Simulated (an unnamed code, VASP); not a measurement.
**Zn2Se in two plane-wave programs**

Aim: how closely do two programs agree when they are given the same cell, functional and k mesh? The cell is invented: As first built, before any earlier steps moved the atoms (in the runner's words): it takes the Cu2Se structure with some of its atoms replaced by other elements, volume scaled by an estimate. It may not be a known or stable phase. The cell is taken from a series of VASP runs on this material, whose earlier steps may have relaxed, scaled or displaced it; both programs get it as it stands. Valence electrons are named where the data sets of a main pair hold unlike numbers.

Calculated with the unnamed code; plane waves, with VASP 6.6.1 beside it; band structure at PBE, band structure at PBEsol and band structure at PBE, spin-orbit coupling.

## 1. The starting structure

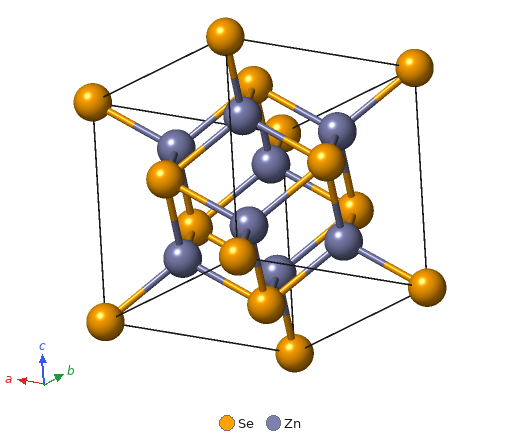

The cell as given, from a free direction (selenium orange, zinc blue). This picture shows the conventional cell, with its axes. Some periodic images of atoms are drawn too.

## 2. VASP: band structure, PBE

A single point gives forces, pressure and levels at one fixed geometry, so differences don't come from the geometry; what else differs is listed under the comparison.

Lines of VASP's logs that name or quote its potential files are left out.

INCAR

```
SYSTEM = Zn2Se
PREC = Accurate
ENCUT = 400
EDIFF = 1E-06
NELM = 100
ISMEAR = 0
SIGMA = 0.02
LREAL = .FALSE.
ALGO = Normal
GGA = PE
LORBIT = 11
LWAVE = .FALSE.
LCHARG = .FALSE.
KPAR = 4
```

POSCAR

```
Zn2Se
1.0
    0.0000000000      3.2091025107      3.2091025107
    3.2091025107      0.0000000000      3.2091025107
    3.2091025107      3.2091025107      0.0000000000
Se Zn
1 2
Direct
    0.0000000000      0.0000000000      0.0000000000
    0.7500000000      0.7500000000      0.7500000000
    0.2500000000      0.2500000000      0.2500000000
```

KPOINTS

```
Automatic mesh
0
Gamma
4 4 4
0 0 0
```

KPOINTS_OPT

```
Line mode
16
Line-mode
Reciprocal
  0.00000000   0.00000000   0.00000000 GAMMA
  0.50000000   0.00000000   0.50000000 X

  0.50000000   0.00000000   0.50000000 X
  0.50000000   0.25000000   0.75000000 W

  0.50000000   0.25000000   0.75000000 W
  0.37500000   0.37500000   0.75000000 K

  0.37500000   0.37500000   0.75000000 K
  0.00000000   0.00000000   0.00000000 GAMMA

  0.00000000   0.00000000   0.00000000 GAMMA
  0.50000000   0.50000000   0.50000000 L

  0.50000000   0.50000000   0.50000000 L
  0.62500000   0.25000000   0.62500000 U

  0.62500000   0.25000000   0.62500000 U
  0.50000000   0.25000000   0.75000000 W

  0.50000000   0.25000000   0.75000000 W
  0.50000000   0.50000000   0.50000000 L

  0.50000000   0.50000000   0.50000000 L
  0.37500000   0.37500000   0.75000000 K

  0.62500000   0.25000000   0.62500000 U
  0.50000000   0.00000000   0.50000000 X
```

PAW data sets: Se and Zn (PBE family, release 64).

Command:

```bash
$ mpirun -np 4 vasp_std
```

Numbers of over 12 decimals in the logs are rounded to 6 here.

Output:

```text
[banner, memory and clock lines left out]
running    4 mpi-ranks, on    1 nodes
 distrk:  each k-point on    1 cores,    4 groups
 distr:  one band on    1 cores,    1 groups

 POSCAR found type information on POSCAR SeZn
 POSCAR found :  2 types and       3 ions
 LDA part: xc-table for (Slater+PW92), standard interpolation
 POSCAR, INCAR and KPOINTS ok, starting setup
 FFT: planning ... GRIDC
 FFT: planning ... GRID_SOFT
 FFT: planning ... GRID
 WAVECAR not read
 entering main loop
       N       E                     dE             d eps       ncg     rms          rms(c)
DAV:   1     0.139842400481E+03    0.13984E+03   -0.12857E+04   304   0.168E+03
DAV:   2     0.302010436186E+01   -0.13682E+03   -0.13354E+03   307   0.309E+02
DAV:   3    -0.569990154877E+01   -0.87200E+01   -0.86052E+01   370   0.826E+01
DAV:   4    -0.584450164036E+01   -0.14460E+00   -0.14437E+00   325   0.977E+00
DAV:   5    -0.584551395558E+01   -0.10123E-02   -0.10122E-02   327   0.770E-01    0.590E+00
DAV:   6    -0.564220160125E+01    0.20331E+00   -0.71103E-01   397   0.186E+01    0.391E+00
DAV:   7    -0.563848514707E+01    0.37165E-02   -0.14656E-01   313   0.349E+00    0.137E+00
DAV:   8    -0.563707335924E+01    0.14118E-02   -0.29367E-03   322   0.468E-01    0.391E-01
DAV:   9    -0.563705454625E+01    0.18813E-04   -0.93782E-04   310   0.214E-01    0.515E-02
DAV:  10    -0.563709782265E+01   -0.43276E-04   -0.71983E-05   307   0.669E-02    0.150E-02
DAV:  11    -0.563710781751E+01   -0.99949E-05   -0.12030E-05   315   0.240E-02    0.518E-03
DAV:  12    -0.563710855174E+01   -0.73423E-06   -0.23895E-06   245   0.136E-02
   1 F= -.56371086E+01 E0= -.56371086E+01  d E =-.908733E-10
 Start KPOINTS_OPT (optional k-point list driver)
k-point batch [1-8\160]
       N       E                     dE             ncg
DAV:   1     0.267166809609E+03   -0.89990E+03      304
DAV:   2    -0.861169316289E+03   -0.11283E+04      307
DAV:   3    -0.942611100655E+03   -0.81442E+02      351
DAV:   4    -0.944191262001E+03   -0.15802E+01      310
DAV:   5    -0.944203723119E+03   -0.12461E-01      325
DAV:   6    -0.944203880606E+03   -0.15749E-03      313
DAV:   7    -0.944203883554E+03   -0.29478E-05      258
DAV:   8    -0.944203883633E+03   -0.78923E-07      182
[...]
k-point batch [153-160\160]
       N       E                     dE             ncg
DAV:   1     0.557744544955E+02   -0.64888E+04      304
DAV:   2    -0.950402737829E+03   -0.10062E+04      307
DAV:   3    -0.100625191920E+04   -0.55849E+02      343
DAV:   4    -0.100703469631E+04   -0.78278E+00      349
DAV:   5    -0.100703885746E+04   -0.41611E-02      319
DAV:   6    -0.100703888738E+04   -0.29929E-04      349
DAV:   7    -0.100703888769E+04   -0.30170E-06      191
```

OUTCAR, selected parts (step 2):

```text
ion  position               nearest neighbor table
   1  0.000  0.000  0.000-   2 2.78   2 2.78   2 2.78   2 2.78   3 2.78   3 2.78   3 2.78   3 2.78

  LATTYP: Found a face centered cubic cell.
 ALAT       =     6.4182050214

 Subroutine GETGRP returns: Found 48 space group operations
 (whereof 48 operations were pure point group operations)

The static configuration has the point symmetry O_h .

 Found      8 irreducible k-points:

   k-points           NKPTS =      8   k-points in BZ     NKDIM =      8   number of bands    NBANDS=     19

   dimension x,y,z NGX =    30 NGY =   30 NGZ =   30
   dimension x,y,z NGXF=    60 NGYF=   60 NGZF=   60

   ENCUT  =  400.0 eV  29.40 Ry    5.42 a.u.   7.40  7.40  7.40*2*pi/ulx,y,z

   NELECT =      30.0000    total number of electrons

 k-points in reciprocal lattice and weights: Automatic mesh
   0.00000000  0.00000000  0.00000000       0.016
   0.25000000  0.00000000  0.00000000       0.125
   0.50000000  0.00000000  0.00000000       0.062
   0.25000000  0.25000000  0.00000000       0.094
   0.50000000  0.25000000  0.00000000       0.375
  -0.25000000  0.25000000  0.00000000       0.188
   0.50000000  0.50000000  0.00000000       0.047
  -0.25000000  0.50000000  0.25000000       0.094

 average (electrostatic) potential at core
       1 -56.8735       2 -37.0836       3 -37.0836

 E-fermi :   2.4279

 k-point     1 :       0.0000    0.0000    0.0000
  band No.  band energies     occupation
    ...
     11      -4.2947      2.00000
     12      -0.8352      2.00000
     13       0.1234      2.00000
     14       0.1234      2.00000
     15       0.1234      2.00000
     16       4.3196      0.00000
     17       4.3196      0.00000
     18       4.3196      0.00000
     19       4.4622      0.00000

 k-point     2 :       0.2500    0.0000    0.0000
  band No.  band energies     occupation
    ...
     11      -4.3760      2.00000
     12      -2.6413      2.00000
     13      -0.2307      2.00000
     14      -0.2307      2.00000
     15       0.6540      2.00000
     16       3.6701      0.00000
     17       4.9784      0.00000
     18       4.9784      0.00000
     19       7.1595      0.00000

 k-point     3 :       0.5000    0.0000    0.0000
  band No.  band energies     occupation
    ...
     11      -4.4171      2.00000
     12      -4.1171      2.00000
     13      -0.5009      2.00000
     14      -0.5009      2.00000
     15       0.1854      2.00000
     16       5.0813      0.00000
     17       5.0814      0.00000
     18       5.7756      0.00000
     19       7.0144      0.00000

  Total       -0.3725867     -0.3725867     -0.3725867      0.0000000     -0.0000000      0.0000000
  in kB       -9.0314424     -9.0314424     -9.0314424      0.0000000     -0.0000000      0.0000000
  external PRESSURE =      -9.0314424 kB  Pullay stress =       0.0000000 kB

  energy-cutoff  :      400.00
  volume of cell :       66.10
      direct lattice vectors                 reciprocal lattice vectors
     0.000000000  3.209102511  3.209102511    -0.155806802  0.155806802  0.155806802
     3.209102511  0.000000000  3.209102511     0.155806802 -0.155806802  0.155806802
     3.209102511  3.209102511  0.000000000     0.155806802  0.155806802 -0.155806802

 POSITION                                       TOTAL-FORCE (eV/Angst)
 -----------------------------------------------------------------------------------
      0.00000      0.00000      0.00000         0.000000     -0.000000     -0.000000
      4.81365      4.81365      4.81365         0.000000      0.000000      0.000000
      1.60455      1.60455      1.60455        -0.000000     -0.000000     -0.000000
 -----------------------------------------------------------------------------------
    total drift:                               -0.000000      0.000000      0.000000

  FREE ENERGIE OF THE ION-ELECTRON SYSTEM (eV)
  ---------------------------------------------------
  free  energy   TOTEN  =        -5.6371085517 eV

  energy  without entropy=       -5.6371085516  energy(sigma->0) =       -5.63710855

 total charge
# of ion       s       p       d       tot
------------------------------------------
    1        1.526   2.169   0.049   3.743
    2        0.644   0.241   9.746  10.631
    3        0.644   0.241   9.746  10.631
--------------------------------------------------
tot          2.814   2.651  19.540  25.005

[... 3 further parts left out ...]
```

Spin-orbit coupling is off here; it would split degenerate levels.

## 3. The unnamed code: band structure, PBE

The unnamed code runs on its default PAW (the set named soft_2) files.

The same cell, functional, mesh and smearing now go to the unnamed code, which takes its cutoff from its data sets.

input.yaml

```yaml
crystal:
  lattice:
    - [0.0, 3.2091025107, 3.2091025107]
    - [3.2091025107, 0.0, 3.2091025107]
    - [3.2091025107, 3.2091025107, 0.0]
  atoms:
    - { symbol: Se, position: [0.0, 0.0, 0.0] }
    - { symbol: Zn, position: [0.75, 0.75, 0.75] }
    - { symbol: Zn, position: [0.25, 0.25, 0.25] }
hamiltonian:
  xc: pbe
  pseudopotentials: { kind: paw }
kpoints:
  mp_grid: { grid: [4, 4, 4] }
  band_path:
    path:
      - [0.0, 0.0, 0.0]
      - [0.16667, 0.0, 0.16667]
      - [0.33333, 0.0, 0.33333]
      - [0.5, 0.0, 0.5]
      - [0.5, 0.08333, 0.58333]
      - [0.5, 0.18333, 0.68333]
      - [0.5, 0.25, 0.75]
      - [0.45, 0.3, 0.75]
      - [0.40833, 0.34167, 0.75]
      - [0.35, 0.35, 0.7]
      - [0.225, 0.225, 0.45]
      - [0.075, 0.075, 0.15]
      - [0.03333, 0.03333, 0.03333]
      - [0.23333, 0.23333, 0.23333]
      - [0.4, 0.4, 0.4]
      - [0.51667, 0.46667, 0.51667]
      - [0.55833, 0.38333, 0.55833]
      - [0.60833, 0.28333, 0.60833]
      - [0.60833, 0.25, 0.64167]
      - [0.55833, 0.25, 0.69167]
      - [0.51667, 0.25, 0.73333]
      - [0.5, 0.3, 0.7]
      - [0.5, 0.38333, 0.61667]
      - [0.5, 0.48333, 0.51667]
      - [0.475, 0.475, 0.55]
      - [0.425, 0.425, 0.65]
      - [0.38333, 0.38333, 0.73333]
      - [0.59167, 0.18333, 0.59167]
      - [0.55, 0.1, 0.55]
      - [0.5, 0.0, 0.5]
    npoints: 1
scf:
  occupations: { method: gaussian, width: 0.02 }
  n_extra_bands: 7
output:
  forces: true
  stress: true
  eigenvalues: true
```

Command:

```bash
$ dft run input.yaml --threads 2 --pin off --max-ram 4608MiB --backend cpu --events-out ev --progress --plain --runs-dir out
```

Output:

```text
scf.n_extra_bands = 7 over 20 filled bands (N_el = 40.0): the run solves 27 bands
Engine: dft, aarch64-unknown-linux-gnu
Pseudopotentials: kind: paw
Pseudopotential: Se, paw, valence charge 16, recommended cutoff 420 eV (normal), Se.paw
Pseudopotential: Zn, paw, valence charge 12, recommended cutoff 420 eV (normal), Zn.paw
Functional definition: PBE
  parameter kappa = 0.804
  parameter beta = 0.066725
  exchange = pbe_x(kappa = kappa, mu = beta*pi^2/3)
  correlation = pbe_c(beta = beta)
Crystal: 3 atoms, lattice volume = 66.097 Å³
Basis set: ecut = 420 eV, 1291 PW (Γ), exchange–correlation on 64×64×64 points (8 copies of the dense FFT grid, shifted against one another)
Bands: 27, of which v1, the nominal top of the filled ones, is band 20 counted from 1 (19 counted from 0)
Symmetry: 48 space group operations
Space group: Fm-3m (ITA 225), of the structure as read, at distance tolerance 4.0e-5 Å
k-points: 8 of 64
Non-local potential: Se, projectors of the file, l = 0: 2, l = 1: 2, l = 2: 3, l = 3: 1
Non-local potential: Zn, projectors of the file, l = 0: 2, l = 1: 2, l = 2: 3, l = 3: 1
PAW form: soft (Blöchl's): semilocal exchange-correlation on the pseudo side does not see the compensation charge
PAW one-centre angular grid: Se, 590 points (default); XC on 64 Gauss nodes
PAW one-centre angular grid: Zn, 590 points (default); XC on 64 Gauss nodes
Initial density: superposition of atomic densities (neutral atoms: chi_scale 0, normalization atom), corrected by the library's trained network
Initial wavefunctions: pseudopotential atomic-orbital guess
Functional: x = pbe(κ = 0.804, μ = 0.219515), c = pbe(β = 0.066725)
SCF iter   1: F=—  HF=-12107.054238 eV  |F-HF|=—  |Δ(HF+E_count)|=         —  Δρ=2.41e-3  dr2=7.25e-3  ethr=1.77e-3  ⟨swp⟩=6.5  Hψ=1040  notcnv=0
preconditioner: auto → none  [insulator: Δε(μ)=0.192 eV  Ē_g=11.519 eV  σ=0.020 eV  W_gap=1.00  n_scr=14 (ndim 8)  ℏωp=25.0 eV  f_vac=0.069  D(μ)=0.00/eV (n_scr^D=0)  ε∞_Penn≈5.7]
SCF iter   2: F=—  HF=-12107.052729 eV  |F-HF|=—  |Δ(HF+E_count)|=   1.51e-3  Δρ=1.28e-3  dr2=1.01e-3  ethr=1.81e-5  ⟨swp⟩=2.2  Hψ=420  notcnv=0  defer=18
SCF iter   3: F=—  HF=-12107.052461 eV  |F-HF|=—  |Δ(HF+E_count)|=   2.68e-4  Δρ=4.71e-4  dr2=1.10e-4  ethr=2.52e-6  ⟨swp⟩=2.0  Hψ=390  notcnv=0  defer=18
SCF iter   4: F=—  HF=-12107.052524 eV  |F-HF|=—  |Δ(HF+E_count)|=   6.32e-5  Δρ=3.50e-4  dr2=4.10e-5  ethr=2.74e-7  ⟨swp⟩=2.0  Hψ=310  notcnv=0  defer=18
SCF iter   5: F=—  HF=-12107.052525 eV  |F-HF|=—  |Δ(HF+E_count)|=   3.42e-7  Δρ=5.56e-5  dr2=1.30e-6  ethr=1.02e-7  ⟨swp⟩=2.0  Hψ=290  notcnv=0  defer=18
SCF iter   6: F=-12107.052526 eV  HF=-12107.052526 eV  |F-HF|=2.65e-8  |Δ(HF+E_count)|=   1.41e-6  Δρ=8.90e-6  dr2=3.88e-8  ethr=2.50e-10  ⟨swp⟩=6.5  Hψ=1157  notcnv=0
SCF 1 converged in 6 iterations: F = -12107.052526 eV  dr2 = 3.88e-8
  greatest PAW one-centre occupation: 1.000 electrons in one spin orbital (limit 2), on the Se atom at site 0 (counted from 0), in its partial waves of l = 2
NSCF: frozen V_eff on 30 k-points
SCF converged after 6 iterations
Free energy (F): -12107.052526 eV
Harris-Foulkes:  -12107.052526 eV  (|F-HF|=2.65e-8)
Internal energy: -12107.052526 eV  (E = F + TS)
E sigma→0 (E₀):  -12107.052526 eV
Fermi energy:    7.815618 eV
--- Per-component energies (eV) ---
  E_band       = -368.897812
  E_kinetic    = 376.902823
  E_local      = -6060.131131  (includes V_loc(G=0)·N_el)
  E_nonlocal   = 632.140729
  E_hartree    = 2727.775832
  E_xc         = -376.532949
  E_vxc        = -199.059874  (∫ρ·V_xc dr)
  E_paw        = -5566.345118  (= ΣΔE_a)
  E_vpaw       = -574.298626  (= ΣTr[D̂ρ^β])
  E_aug_tail   = -0.001284  (compensation charges beyond the density's cutoff)
  E_ewald      = -3840.861427
  E_smearing   = -0.000000  (= −TS)
  E_closure    = -0.000000  (closes the sum)
  Σ components = -12107.052526   (vs F -12107.052526, Δ=0.00e0)
--- Forces (eV/Å), atoms counted from 1 ---
  atom   1  Se     0.00000000    -0.00000000    -0.00000000
  atom   2  Zn    -0.00000000    -0.00000000     0.00000000
  atom   3  Zn    -0.00000000    -0.00000000     0.00000000
  max |Σ_I F_I| component: 8.88e-16 eV/Å
--- Stress (GPa, compression-positive) ---
       -0.700236      -0.000000       0.000000
       -0.000000      -0.700236      -0.000000
       -0.000000       0.000000      -0.700236
  P = ⅓ Tr σ = -0.7002 GPa (-7.002 kbar)
--- Band table (eV; the first three rows and the last of 8) ---
  k-point 0: bands = [... 16 lower, 4.5521, 5.5108, 5.5108, 5.5108, 9.7091, 9.7091, 9.7091, 9.8525, ... 3 higher]
  k-point 1: bands = [... 16 lower, 2.7477, 5.1571, 5.1571, 6.0421, 9.0564, 10.3683, 10.3683, 12.5457, ... 3 higher]
  k-point 2: bands = [... 16 lower, 1.2717, 4.8870, 4.8870, 5.5740, 10.4727, 10.4727, 11.1607, 12.3983, ... 3 higher]
  k-point 7: bands = [... 16 lower, 2.4658, 2.4658, 3.4526, 9.0941, 9.0941, 10.1699, 10.1959, 14.3327, ... 3 higher]
```

It took 2.4 s on 2 threads of Arm Neoverse N1, shared host; peak memory 0.31 GiB.

Reading the cycles: dr2 is the Hartree energy of the density residual (eV), the measure of convergence; HF is the Harris–Foulkes estimate of the energy, which meets the free energy F at convergence.

## 4. Comparison

Known differences besides the potentials themselves: the data sets hold 40 valence electrons in the unnamed code (on its default PAW (the set named soft_2) files) and 30 in VASP; the cutoff is 420 eV in the unnamed code and 400 eV in VASP; VASP leaves aspherical gradient terms in its spheres out (LASPH is not set), the unnamed code keeps them. Total energies have different zeros and are not compared.

Compared:

| quantity | unnamed code | VASP | difference |
| --- | --- | --- | --- |
| pressure (GPa) | -0.70 | -0.90 | +0.20 |

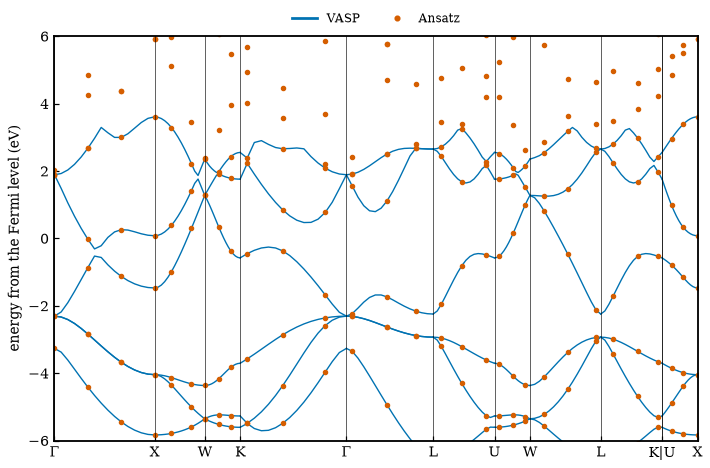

Bands from VASP (lines) and levels from the unnamed code (dots). Dots without a line are higher empty bands that the VASP plot leaves out.

Levels from 3 eV below to 2 eV above the Fermi level differ by 1 meV r.m.s. and 3 meV at most; each VASP level is matched to the nearest of the unnamed code, which flatters the figure a little. The unnamed code's pressure holds a Pulay correction of 0.05 GPa; VASP's holds none.

## 5. The unnamed code: band structure, PBEsol

A single point gives forces, pressure and levels at one fixed geometry, so differences don't come from the geometry; what else differs is listed under the comparison.

The cell is taken from a series of VASP runs on this material, whose earlier steps may have relaxed, scaled or displaced it; both programs get it as it stands.

Edit input.yaml of step 3 so:

```diff
@@ -10,3 +10,3 @@
 hamiltonian:
-  xc: pbe
+  xc: pbesol
   pseudopotentials: { kind: paw }
```

Output:

```text
[...]
Crystal: 3 atoms, lattice volume = 66.097 Å³
Basis set: ecut = 420 eV, 1291 PW (Γ), exchange–correlation on 64×64×64 points (8 copies of the dense FFT grid, shifted against one another)
Bands: 27, of which v1, the nominal top of the filled ones, is band 20 counted from 1 (19 counted from 0)
Symmetry: 48 space group operations
[...]
k-points: 8 of 64
[...]
k-point 0: bands = [... 16 lower, 4.3521, 5.3645, 5.3645, 5.3645, 9.5211, 9.5211, 9.5211, 9.6857, ... 3 higher]
  k-point 1: bands = [... 16 lower, 2.5784, 5.0076, 5.0076, 5.8575, 8.8882, 10.1796, 10.1796, 12.3294, ... 3 higher]
  k-point 2: bands = [... 16 lower, 1.0971, 4.7362, 4.7362, 5.3897, 10.2766, 10.2766, 11.0027, 12.1435, ... 3 higher]
  k-point 7: bands = [... 16 lower, 2.3043, 2.3043, 3.2800, 8.9305, 8.9305, 9.9632, 9.9728, 14.1446, ... 3 higher]
[key lines of the parts left out:]
SCF converged after 6 iterations
Free energy (F): -11985.717740 eV
Fermi energy:    7.606052 eV
P = ⅓ Tr σ = -3.8401 GPa (-38.401 kbar)
```

Wall time 2.5 s (2 threads); peak memory 0.31 GiB.

(Part 1 of 2 ends here.)

[Lines on the potential files, build, host, timing and source positions are cut from VASP's logs without a mark.]

[Logs are printed without paths, hosts, clocks, repeated set-up lines and the standing remarks that a program may print on its own settings, such as how far it seeks lower states.]

[Hosts, paths, dates, database ids (printed as entryN), source tags and the programs' standing remarks are cut or masked in the printed files.]
